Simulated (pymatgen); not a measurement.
# X-ray and neutron powder patterns of AgCl

AgCl in the cubic space group Pm3̄m; a = 3.434 Å (computed by DFT). The two patterns below are simulations from the same structure, for X-rays of 0.4592 Å and neutrons of 2.0775 Å (without magnetic scattering). The axis Q = 4π sin θ/λ doesn’t depend on the wavelength, so lines of the same planes stand at the same place.

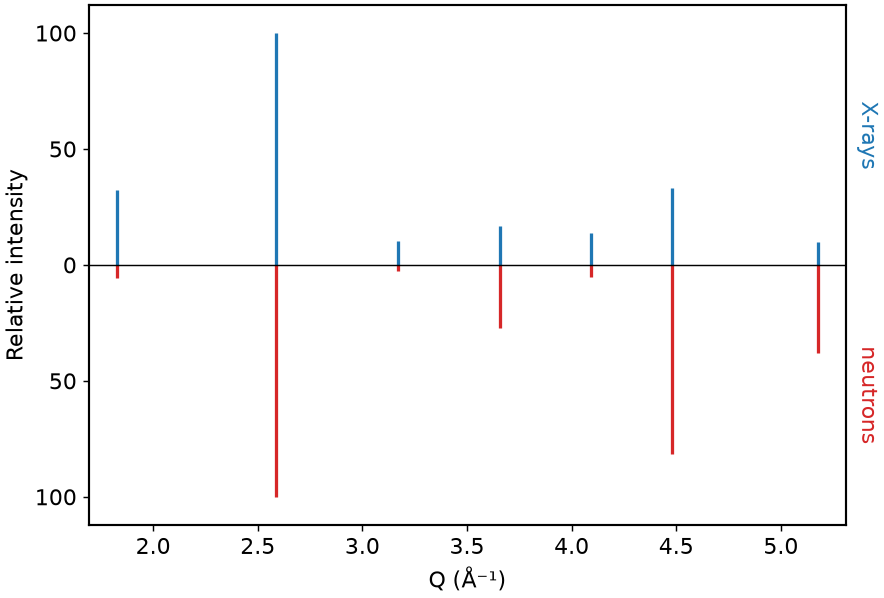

(110), at d = 2.428 Å, is the strongest line with both in the range shown. (211) goes from 33 % with X-rays to 81 % with neutrons. (100) goes from 33 % with X-rays to 5 % with neutrons. X-rays scatter from electrons, so Ag with 47 of them outweighs Cl with 17, and the atoms' scattering falls off towards high Q. Neutrons scatter from nuclei, without such a fall-off, and with scattering lengths that have nothing to do with the number of electrons: 5.9 fm for Ag and 9.6 fm for Cl. The X-ray pattern was computed with B factors of 0.8 to 0.9 Å², the neutron pattern with a B factor of 0.6 Å². Both patterns are scaled to their strongest line in the range shown; lines under about 0.5 % are missing. AgCl normally takes another structure (Fm3̄m).

Run times and hardware (pymatgen, AgCl), all on 1 thread of Arm Neoverse V2, shared host:

| run | wall time |
| --- | --- |
| X-ray powder pattern | 1.3 s |
| neutron powder pattern | 1.3 s |
